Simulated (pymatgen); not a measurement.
# MgBi₂O₆ seen with X-rays and with neutrons

MgBi₂O₆, tetragonal, space group P4₂/mnm (No. 136); a = 4.855 Å and c = 9.815 Å (computed by DFT). The two patterns below are simulations from the same structure, for X-rays of 0.6199 Å and neutrons of 1.225 Å (without magnetic scattering). The axis Q = 4π sin θ/λ doesn’t depend on the wavelength, so lines of the same planes stand at the same place.

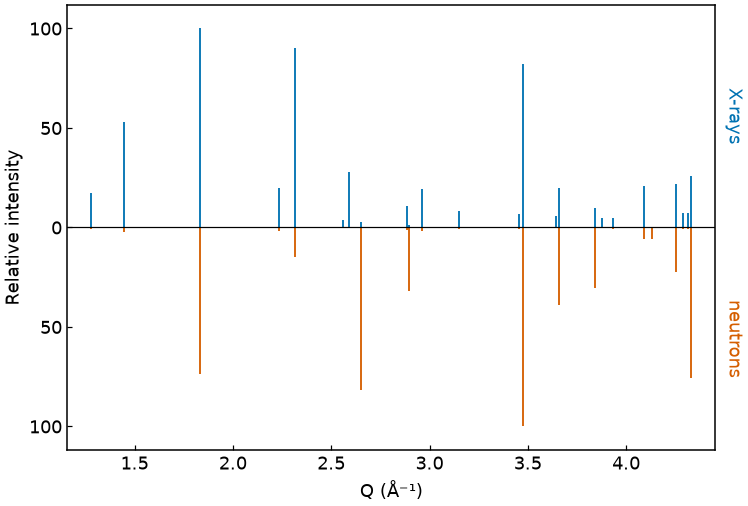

In the range that both cover, (110) (d = 3.433 Å) is the strongest line with X-rays and (213) (d = 1.809 Å) with neutrons. (113) goes from 3 % with X-rays to 82 % with neutrons. (103) goes from 90 % with X-rays to 15 % with neutrons. X-rays scatter from electrons, so Bi with 83 of them outweighs O with 8, and the atoms' scattering falls off towards high Q. Neutrons scatter from nuclei, without such a fall-off, and with scattering lengths that have nothing to do with the number of electrons: 8.5 fm for Bi, 5.4 fm for Mg and 5.8 fm for O. The X-ray pattern was computed with the atoms at rest, the neutron pattern with B factors of 1.2 to 2.4 Å². Both patterns are scaled to their strongest line in the range shown; lines under about 0.5 % are missing.

Run times and hardware (pymatgen, MgBi2O6), all on 1 thread of Arm Neoverse V2, shared host:

| run | wall time |
| --- | --- |
| X-ray powder pattern | 1.3 s |
| neutron powder pattern | 1.3 s |
